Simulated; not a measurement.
Molecular dynamics of SbNH4O

System: SbNH4O.
Method: UKS revPBE/def2-SVP.

The geometry comes from this level: PBE0-D4/def2-TZVP. Figures and captions count atoms from 1; the log counts them from 0 in places.

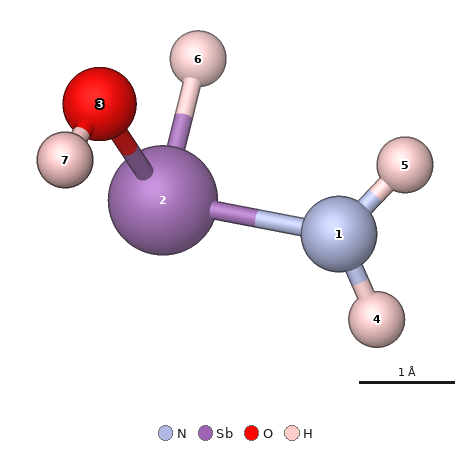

Figure 1. The input geometry (ball-and-stick view, seen at a tilt; atoms are numbered from 1 in the order of the input). Sticks mark near contacts.

## Input
```yaml
crystal:
  periodic: [false, false, false]
  atoms:
    - {symbol: N, position_ang: [-0.985400, 0.061697, -0.752009]}
    - {symbol: Sb, position_ang: [-0.080550, 0.009663, 1.040859]}
    - {symbol: O, position_ang: [1.650704, -0.710244, 0.437431]}
    - {symbol: H, position_ang: [-1.967227, -0.168031, -0.764682]}
    - {symbol: H, position_ang: [-0.784785, 0.824474, -1.380441]}
    - {symbol: H, position_ang: [0.591496, 1.584966, 0.954401]}
    - {symbol: H, position_ang: [1.637063, -1.670525, 0.418838]}
basis:
  gaussian: {orbitals: def2-SVP}
magnetization: {spin_polarized: true, initial_magnetization: 0}
hamiltonian: {xc: {name: revPBE}}
md: {timestep: 1 fs, n_steps: 30, ensemble: nvt_langevin, temperature: 300, initial_velocities: maxwell_boltzmann, friction: 0.01, seed: 526}
```

Launch command:
```bash
dft run in.yaml --threads 2 --pin off --events-out ev --progress --plain --max-ram 4352MiB
```

## Output
```
Functional definition: revPBE
  name "revPBE"
  cite "Zhang & Yang, Phys. Rev. Lett. 80, 890 (1998) doi:10.1103/PhysRevLett.80.890"
  cite "Perdew, Burke & Ernzerhof, Phys. Rev. Lett. 77, 3865 (1996) doi:10.1103/PhysRevLett.77.3865"
  parameter kappa = 1.245
  parameter beta = 0.06672455060314922
  exchange = pbe_x(kappa = kappa, mu = beta*pi^2/3)
  correlation = pbe_c(beta = beta)
863 factors; their error is unknown
mean field evaluation 1: about -10123.6218 eV, gradient 5.8e1 eV
mean field evaluation 2: about -10011.9133 eV, gradient 1.4e2 eV
mean field evaluation 4: about -10134.7796 eV, gradient 2.2e1 eV
mean field evaluation 8: about -10136.8695 eV, gradient 8.5e-2 eV
mean field evaluation 16: about -10136.8461 eV, gradient 4.1e-5 eV
mean field -10136.84609672 eV, -372.5222230534 hartree, gradient 4.1e-5 eV, S^2 0.000000; 0 other end points of the search recorded, 0 dependent functions left out
the calculation of the forces begins
reference -10136.84613662 eV, -372.5222245195 hartree; 21, 21 occupied and 53, 53 virtual orbitals, 863 factors
md step     0: t =     0.00 fs  T =   257.1 K  F+E_penalty+E_count = -10136.84609672 eV  E_kin = 0.232668 eV  (28 SCF iters)
these checks for a lower state are left out or cut short: starts, cluster_reference, orbital_swaps, neighbouring_geometries, increment
863 factors; their error is unknown
mean field -10136.83794865 eV, -372.5219236174 hartree, gradient 1.4e-5 eV, S^2 0.000000; 0 other end points of the search recorded, 0 dependent functions left out
the calculation of the forces begins
reference -10136.83798914 eV, -372.5219251053 hartree; 21, 21 occupied and 53, 53 virtual orbitals, 863 factors
md step     1: t =     1.00 fs  T =   233.6 K  F+E_penalty+E_count = -10136.83794865 eV  E_kin = 0.211359 eV  (30 SCF iters)
[... from here on the SCF iterations and repeated set-up lines of each step are left out, up to the last step ...]
md step     2: t =     2.00 fs  T =   163.4 K  F+E_penalty+E_count = -10136.77838948 eV  E_kin = 0.147848 eV  (30 SCF iters)
md step     3: t =     3.00 fs  T =   138.6 K  F+E_penalty+E_count = -10136.75124054 eV  E_kin = 0.125443 eV  (30 SCF iters)
md step     4: t =     4.00 fs  T =   165.3 K  F+E_penalty+E_count = -10136.78987910 eV  E_kin = 0.149597 eV  (30 SCF iters)
md step     5: t =     5.00 fs  T =   211.3 K  F+E_penalty+E_count = -10136.83671567 eV  E_kin = 0.191167 eV  (30 SCF iters)
md step     6: t =     6.00 fs  T =   178.7 K  F+E_penalty+E_count = -10136.81651692 eV  E_kin = 0.161710 eV  (30 SCF iters)
md step     7: t =     7.00 fs  T =   131.5 K  F+E_penalty+E_count = -10136.76372387 eV  E_kin = 0.118955 eV  (30 SCF iters)
md step     8: t =     8.00 fs  T =   153.8 K  F+E_penalty+E_count = -10136.79149648 eV  E_kin = 0.139165 eV  (30 SCF iters)
md step     9: t =     9.00 fs  T =   188.2 K  F+E_penalty+E_count = -10136.84339053 eV  E_kin = 0.170321 eV  (30 SCF iters)
md step    10: t =    10.00 fs  T =   199.2 K  F+E_penalty+E_count = -10136.84440806 eV  E_kin = 0.180198 eV  (30 SCF iters)
md step    11: t =    11.00 fs  T =   179.4 K  F+E_penalty+E_count = -10136.81899742 eV  E_kin = 0.162334 eV  (30 SCF iters)
md step    12: t =    12.00 fs  T =   211.2 K  F+E_penalty+E_count = -10136.82250106 eV  E_kin = 0.191089 eV  (30 SCF iters)
md step    13: t =    13.00 fs  T =   271.9 K  F+E_penalty+E_count = -10136.86290527 eV  E_kin = 0.246006 eV  (30 SCF iters)
md step    14: t =    14.00 fs  T =   322.4 K  F+E_penalty+E_count = -10136.88109389 eV  E_kin = 0.291677 eV  (29 SCF iters)
md step    15: t =    15.00 fs  T =   258.9 K  F+E_penalty+E_count = -10136.83996596 eV  E_kin = 0.234250 eV  (30 SCF iters)
md step    16: t =    16.00 fs  T =   233.8 K  F+E_penalty+E_count = -10136.82747834 eV  E_kin = 0.211588 eV  (30 SCF iters)
md step    17: t =    17.00 fs  T =   303.8 K  F+E_penalty+E_count = -10136.88104237 eV  E_kin = 0.274929 eV  (30 SCF iters)
md step    18: t =    18.00 fs  T =   297.6 K  F+E_penalty+E_count = -10136.88290963 eV  E_kin = 0.269256 eV  (30 SCF iters)
md step    19: t =    19.00 fs  T =   258.8 K  F+E_penalty+E_count = -10136.84039449 eV  E_kin = 0.234205 eV  (30 SCF iters)
md step    20: t =    20.00 fs  T =   267.0 K  F+E_penalty+E_count = -10136.81737161 eV  E_kin = 0.241616 eV  (30 SCF iters)
md step    21: t =    21.00 fs  T =   296.2 K  F+E_penalty+E_count = -10136.81835345 eV  E_kin = 0.268008 eV  (30 SCF iters)
md step    22: t =    22.00 fs  T =   303.5 K  F+E_penalty+E_count = -10136.82458161 eV  E_kin = 0.274577 eV  (31 SCF iters)
md step    23: t =    23.00 fs  T =   290.2 K  F+E_penalty+E_count = -10136.80920248 eV  E_kin = 0.262578 eV  (31 SCF iters)
md step    24: t =    24.00 fs  T =   230.8 K  F+E_penalty+E_count = -10136.74197703 eV  E_kin = 0.208792 eV  (31 SCF iters)
md step    25: t =    25.00 fs  T =   212.8 K  F+E_penalty+E_count = -10136.71366047 eV  E_kin = 0.192578 eV  (31 SCF iters)
md step    26: t =    26.00 fs  T =   258.2 K  F+E_penalty+E_count = -10136.76638955 eV  E_kin = 0.233597 eV  (31 SCF iters)
md step    27: t =    27.00 fs  T =   240.3 K  F+E_penalty+E_count = -10136.76702851 eV  E_kin = 0.217427 eV  (31 SCF iters)
md step    28: t =    28.00 fs  T =   167.2 K  F+E_penalty+E_count = -10136.69955306 eV  E_kin = 0.151253 eV  (31 SCF iters)
md step    29: t =    29.00 fs  T =   135.0 K  F+E_penalty+E_count = -10136.67021411 eV  E_kin = 0.122154 eV  (32 SCF iters)
these checks for a lower state are left out or cut short: starts, cluster_reference, orbital_swaps, neighbouring_geometries, increment
863 factors; their error is unknown
mean field -10136.71592087 eV, -372.5174391792 hartree, gradient 1.9e-5 eV, S^2 0.000000; 0 other end points of the search recorded, 0 dependent functions left out
the calculation of the forces begins
reference -10136.71596146 eV, -372.5174406709 hartree; 21, 21 occupied and 53, 53 virtual orbitals, 863 factors
863 factors; their error is unknown
mean field evaluation 256: about -10136.7393 eV, gradient 1.7e-1 eV
mean field -10136.71592087 eV, -372.5174391792 hartree, gradient 1.9e-5 eV, S^2 0.000000; 1 other end points of the search recorded, 0 dependent functions left out
the calculation of the forces begins
reference -10136.71596146 eV, -372.5174406709 hartree; 21, 21 occupied and 53, 53 virtual orbitals, 863 factors
md step    30: t =    30.00 fs  T =   186.0 K  F+E_penalty+E_count = -10136.71592087 eV  E_kin = 0.168308 eV  (30 SCF iters)
```

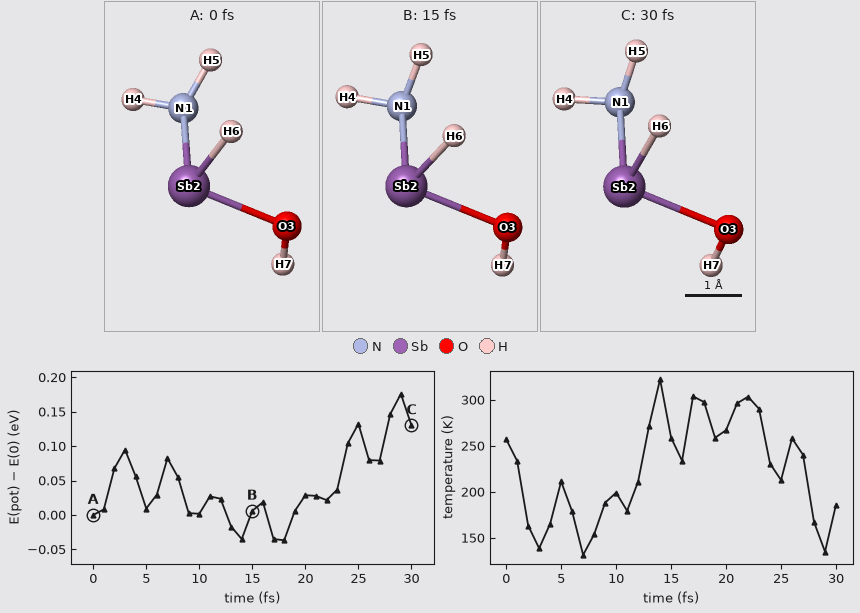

Figure 2. Frames of the molecular dynamics (ball-and-stick, seen at an oblique angle) above the curves, on which the letters mark them. The trajectory kept here has 31 frames over 30 fs. The temperature starts at 257 K, ranges from 131 to 322 K and averages 246 K over the second half. The potential energy ends 0.130 eV above its first value. After an unweighted best fit of the last frame on the first, the root-mean-square displacement is 0.14 Å.

```
Total energy: -10136.71596146 eV, -372.5174406709 hartree
Atom 0 at    -0.936299     0.075553    -0.940928 Å, force     0.903748    -0.397696     1.178348 eV/Å
Atom 1 at    -0.076118     0.019367     1.082327 Å, force     0.284342     0.111356    -1.310581 eV/Å
Atom 2 at     1.764958    -0.829884     0.550715 Å, force    -1.571897    -1.747948     0.260546 eV/Å
Atom 3 at    -1.925988    -0.010664    -0.726763 Å, force    -0.787962    -0.078812    -0.122561 eV/Å
Atom 4 at    -0.819026     0.981974    -1.403087 Å, force     0.117118     0.324783     0.010936 eV/Å
Atom 5 at     0.530820     1.672665     1.032747 Å, force     0.120309    -0.253300     0.027364 eV/Å
Atom 6 at     1.455061    -1.821692     0.545349 Å, force     0.934342     2.041618    -0.044051 eV/Å
Dipole moment:    -0.508445     0.054897     0.231116 e Å
```

## Trajectory as extended XYZ (Å, eV, eV/Å), 14 of the 31 frames kept, from step=0 to step=30
```
7
Properties=species:S:1:pos:R:3:forces:R:3 step=0 time_fs=0.0 energy=-10136.84610 temperature=257.1
N    -0.9854    0.0617   -0.7520    0.0313  -0.2954  -0.4544
Sb   -0.0805    0.0097    1.0409   -0.8450   0.0101   1.3565
O     1.6507   -0.7102    0.4374    1.3226   0.3351  -0.4022
H    -1.9672   -0.1680   -0.7647   -0.6873  -0.1614  -0.0431
H    -0.7848    0.8245   -1.3804    0.1030   0.5292  -0.4744
H     0.5915    1.5850    0.9544    0.1672   0.3723  -0.0187
H     1.6371   -1.6705    0.4188   -0.0916  -0.7898   0.0363
7
Properties=species:S:1:pos:R:3:forces:R:3 step=2 time_fs=2.0 energy=-10136.77839 temperature=163.4
N    -0.9777    0.0609   -0.7575   -1.0958  -0.4349  -0.6241
Sb   -0.0812    0.0103    1.0409   -0.6326   0.3482   1.3877
O     1.6491   -0.7117    0.4440    1.4829  -2.8386  -0.5165
H    -1.9911   -0.1574   -0.7579    0.4545   0.1090  -0.0169
H    -0.7971    0.8544   -1.3600    0.0761   0.4168  -0.3832
H     0.6630    1.5852    0.9381   -0.0806   0.0599   0.0179
H     1.6616   -1.7473    0.4159   -0.2043   2.3397   0.1351
7
Properties=species:S:1:pos:R:3:forces:R:3 step=5 time_fs=5.0 energy=-10136.83672 temperature=211.3
N    -0.9692    0.0569   -0.7715   -1.2414   0.3879  -1.1597
Sb   -0.0816    0.0121    1.0424   -0.1276   0.6854   1.1549
O     1.6541   -0.7234    0.4507    1.2735  -0.8652  -0.3982
H    -1.9978   -0.1399   -0.7558    0.7804   0.1401   0.0122
H    -0.8173    0.9076   -1.3482   -0.0368  -0.4344   0.2202
H     0.7459    1.5887    0.9219   -0.4053  -0.2915   0.0763
H     1.6936   -1.7065    0.4198   -0.2428   0.3777   0.0941
7
Properties=species:S:1:pos:R:3:forces:R:3 step=7 time_fs=7.0 energy=-10136.76372 temperature=131.5
N    -0.9673    0.0554   -0.7837    0.0054   0.6345  -0.9854
Sb   -0.0818    0.0135    1.0441    0.1176   0.6694   0.8993
O     1.6606   -0.7341    0.4567    0.8748   2.7611  -0.2001
H    -1.9682   -0.1165   -0.7625   -0.5285  -0.2097   0.1037
H    -0.8367    0.9243   -1.3325    0.1221  -0.3219   0.1248
H     0.7807    1.5781    0.9190   -0.5055  -0.3229   0.0864
H     1.7033   -1.6538    0.4246   -0.0857  -3.2105  -0.0287
7
Properties=species:S:1:pos:R:3:forces:R:3 step=9 time_fs=9.0 energy=-10136.84339 temperature=188.2
N    -0.9658    0.0541   -0.7972    0.6086   0.1534  -0.4393
Sb   -0.0821    0.0153    1.0465    0.0766   0.3869   0.7164
O     1.6676   -0.7399    0.4632    0.9087   0.0629  -0.2562
H    -1.9555   -0.0966   -0.7651   -1.2195  -0.3902   0.1689
H    -0.8479    0.9252   -1.3094    0.3055   0.3619  -0.3159
H     0.7883    1.5539    0.9245   -0.4303  -0.1325   0.0521
H     1.7116   -1.7059    0.4314   -0.2495  -0.4424   0.0740
7
Properties=species:S:1:pos:R:3:forces:R:3 step=12 time_fs=12.0 energy=-10136.82250 temperature=211.2
N    -0.9611    0.0535   -0.8195   -0.9000   0.1927  -0.2973
Sb   -0.0827    0.0182    1.0509   -0.1423  -0.2305   0.4822
O     1.6787   -0.7527    0.4702    0.7367  -2.4715  -0.2218
H    -1.9957   -0.0875   -0.7651    0.6019  -0.0284   0.0523
H    -0.8398    0.9553   -1.3001    0.1340  -0.0235  -0.1091
H     0.7678    1.5166    0.9427   -0.1366   0.3412  -0.0194
H     1.6955   -1.7856    0.4540   -0.2938   2.2199   0.1131
7
Properties=species:S:1:pos:R:3:forces:R:3 step=14 time_fs=14.0 energy=-10136.88109 temperature=322.4
N    -0.9615    0.0534   -0.8368   -1.0699   0.7776  -0.4022
Sb   -0.0832    0.0198    1.0546   -0.1670  -0.5439   0.2005
O     1.6894   -0.7683    0.4763    0.3342   0.2570  -0.0787
H    -2.0119   -0.0794   -0.7799    1.0953   0.0854   0.0255
H    -0.8277    0.9829   -1.3077   -0.0456  -0.7279   0.2529
H     0.7488    1.5040    0.9531    0.0216   0.5887  -0.0472
H     1.6634   -1.7361    0.4834   -0.1686  -0.4370   0.0491
7
Properties=species:S:1:pos:R:3:forces:R:3 step=16 time_fs=16.0 energy=-10136.82748 temperature=233.8
N    -0.9629    0.0551   -0.8556    0.0935   0.7090  -0.0570
Sb   -0.0838    0.0211    1.0581   -0.0973  -0.6825  -0.1573
O     1.7032   -0.7815    0.4815    0.1883   3.0707  -0.0297
H    -1.9849   -0.0653   -0.7903    0.0120  -0.0689   0.0686
H    -0.8203    0.9831   -1.3120   -0.0136  -0.5182   0.1404
H     0.7297    1.5050    0.9568    0.1020   0.6857  -0.0523
H     1.6232   -1.7003    0.5060   -0.2849  -3.1957   0.0872
7
Properties=species:S:1:pos:R:3:forces:R:3 step=18 time_fs=18.0 energy=-10136.88291 temperature=297.6
N    -0.9630    0.0582   -0.8737    1.4549  -0.0703   0.5638
Sb   -0.0843    0.0217    1.0619    0.0085  -0.6001  -0.4793
O     1.7182   -0.7873    0.4876   -0.4025  -0.5340   0.1573
H    -1.9516   -0.0490   -0.7924   -1.5070  -0.3031   0.1701
H    -0.8231    0.9650   -1.3121    0.2111   0.4693  -0.3328
H     0.7119    1.5229    0.9578    0.0856   0.5749  -0.0391
H     1.5760   -1.7659    0.5211    0.1496   0.4632  -0.0401
7
Properties=species:S:1:pos:R:3:forces:R:3 step=21 time_fs=21.0 energy=-10136.81835 temperature=296.2
N    -0.9583    0.0597   -0.8966   -0.2707   0.3702   0.5285
Sb   -0.0842    0.0217    1.0675    0.3572  -0.0264  -0.8090
O     1.7379   -0.8008    0.5018   -1.1691  -2.1986   0.3180
H    -1.9924   -0.0403   -0.7819    0.4798  -0.0040  -0.0613
H    -0.8241    0.9921   -1.3398    0.0176  -0.3531   0.1474
H     0.6862    1.5877    0.9639   -0.1131  -0.0103   0.0231
H     1.5117   -1.8164    0.5435    0.6984   2.2223  -0.1466
7
Properties=species:S:1:pos:R:3:forces:R:3 step=23 time_fs=23.0 energy=-10136.80920 temperature=290.2
N    -0.9540    0.0587   -0.9085   -0.9900   0.9267   0.3628
Sb   -0.0831    0.0211    1.0713    0.6164   0.4574  -0.9942
O     1.7484   -0.8156    0.5141   -0.8712   0.4501   0.2690
H    -2.0137   -0.0374   -0.7730    1.3540   0.1151  -0.2042
H    -0.8278    1.0142   -1.3638   -0.1016  -1.0906   0.5655
H     0.6705    1.6418    0.9687   -0.2608  -0.4686   0.0728
H     1.4931   -1.7548    0.5552    0.2532  -0.3900  -0.0716
7
Properties=species:S:1:pos:R:3:forces:R:3 step=25 time_fs=25.0 energy=-10136.71366 temperature=212.8
N    -0.9490    0.0617   -0.9199   -0.4457   0.3609   0.7408
Sb   -0.0816    0.0207    1.0752    0.7276   0.7275  -1.1929
O     1.7564   -0.8256    0.5253   -0.1730   3.3868   0.2088
H    -1.9851   -0.0304   -0.7599    0.6685   0.0143  -0.1950
H    -0.8339    0.9944   -1.3802    0.0442  -0.4741   0.3316
H     0.6421    1.6833    0.9808   -0.2920  -0.7289   0.0945
H     1.4844   -1.7073    0.5584   -0.5297  -3.2865   0.0122
7
Properties=species:S:1:pos:R:3:forces:R:3 step=28 time_fs=28.0 energy=-10136.69955 temperature=167.2
N    -0.9414    0.0717   -0.9340    1.2981  -1.2024   1.5116
Sb   -0.0782    0.0200    1.0797    0.5507   0.5498  -1.3429
O     1.7655   -0.8276    0.5405   -1.5696  -1.3928   0.3386
H    -1.9209   -0.0160   -0.7424   -1.4139  -0.2473   0.0670
H    -0.8362    0.9561   -1.3881    0.3560   1.3091  -0.5299
H     0.5746    1.6977    1.0110   -0.1047  -0.6339   0.0620
H     1.4515   -1.8050    0.5573    0.8833   1.6176  -0.1064
7
Properties=species:S:1:pos:R:3:forces:R:3 step=30 time_fs=30.0 energy=-10136.71592 temperature=186.0
N    -0.9363    0.0756   -0.9409    0.9037  -0.3977   1.1783
Sb   -0.0761    0.0194    1.0823    0.2843   0.1114  -1.3106
O     1.7650   -0.8299    0.5507   -1.5719  -1.7479   0.2605
H    -1.9260   -0.0107   -0.7268   -0.7880  -0.0788  -0.1226
H    -0.8190    0.9820   -1.4031    0.1171   0.3248   0.0109
H     0.5308    1.6727    1.0327    0.1203  -0.2533   0.0274
H     1.4551   -1.8217    0.5453    0.9343   2.0416  -0.0441
```

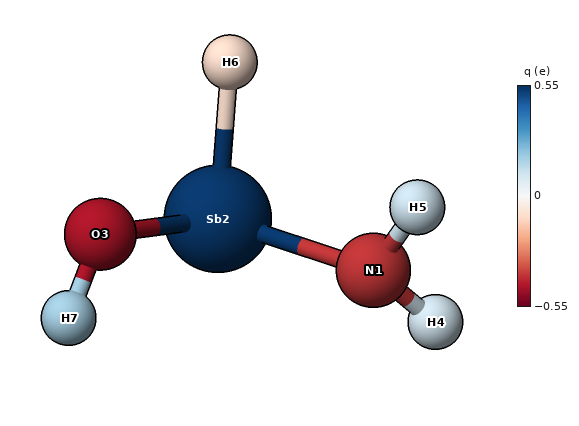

Figure 3. Mulliken charges, as the colour of each atom (ball-and-stick view, seen at a tilt; atoms are numbered from 1 in the order of the input). By element: N −0.39, Sb +0.53, O −0.44 and H −0.09 to +0.18 e.

## Key numbers

```csv
quantity,value
outcome,finished
mean temperature over the second half,246 K
trajectory,"30 steps, 30 fs"
ensemble,nvt_langevin
temperature in the input,300 K
time step,1 fs
potential energy (last step),−10136.7160 eV
SCF solution under orbital rotations (last step),stable
largest force (length of the vector) (last step),2.365 eV/Å
dipole moment (last step),2.70 D
hardware,"2 threads of Arm Neoverse V1, 23 GiB of memory available, shared host"
wall time,53 s (CPU time 99 s)
peak memory,0.14 GiB
```

## Notes

So short a trajectory is not equilibrated. The logged temperature at the start can lie below the typed one, since it is counted over all degrees of freedom.
